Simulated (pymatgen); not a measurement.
# LaPtGe: neutron powder diffraction

LaPtGe in the tetragonal space group I4₁md, with a = 4.279 Å and c = 15.083 Å (computed by DFT). This is a computed pattern, not a measured one: kinematic neutron intensities for neutrons of 2.52 Å from 10° to 85°, with B factors of 0.3 to 0.6 Å², nuclear scattering alone. Lines under 1 % of the strongest are left out.

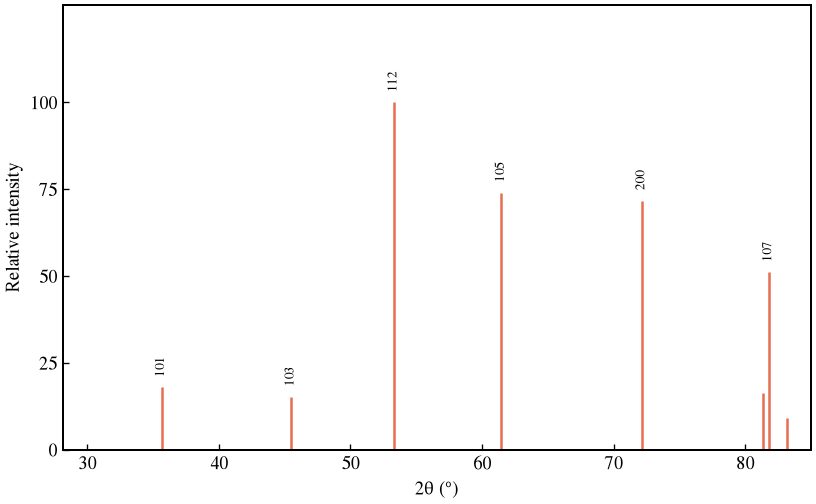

The strongest line is (112) at 2θ = 53.31°, which by Bragg's law belongs to a spacing of 2.808 Å. The next strongest, (105) at 61.47°, reaches 74 % of it. No line with an odd h + k + l appears, since the cell is body-centred. The first line, (101) at 35.64°, comes from the widest-spaced planes that reflect noticeably, 4.117 Å apart.

| 2θ (°) | d (Å) | hkl | planes | relative intensity |
| --- | --- | --- | --- | --- |
| 35.64 | 4.117 | 101 | 8 | 18 |
| 45.49 | 3.259 | 103 | 8 | 15 |
| 53.31 | 2.808 | 112 | 8 | 100 |
| 61.47 | 2.466 | 105 | 8 | 74 |
| 72.15 | 2.140 | 200 | 4 | 72 |
| 81.33 | 1.934 | 116 | 8 | 16 |
| 81.80 | 1.925 | 107 | 8 | 51 |
| 83.16 | 1.899 | 211 | 16 | 9 |

Cost of the run (pymatgen, neutron powder pattern, LaGePt): 1.4 s of wall time on 1 thread of Arm Neoverse V1, shared host.
